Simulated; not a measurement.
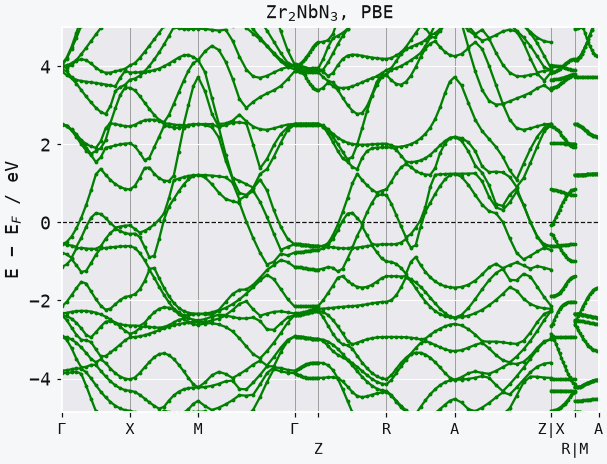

Band structure of Zr$_{2}$NbN$_{3}$, space group P4/mmm (No. 123), 6 atoms in the cell. DFT PBE, scalar-relativistic, plane waves, PAW, no spin polarisation, 12×12×4 k mesh, Gaussian smearing of 0.1 eV. Energies are counted from the Fermi level.

A metal: 3 bands cross the Fermi level along this path. Bands cross the Fermi level on Γ–X, X–M, M–Γ, Z–R, R–A, A–Z and X–R, and not on Γ–Z and M–A. At A the nearest levels lie 1.67 eV below and 1.25 eV above the Fermi level.

The structure is an invented one, so it need not be a known or stable phase.

Timing: the PBE single point behind this took 2.5 min (wall time) on one thread of Intel Xeon Platinum 8175M (Skylake/Cascade Lake). Shared host; development build.
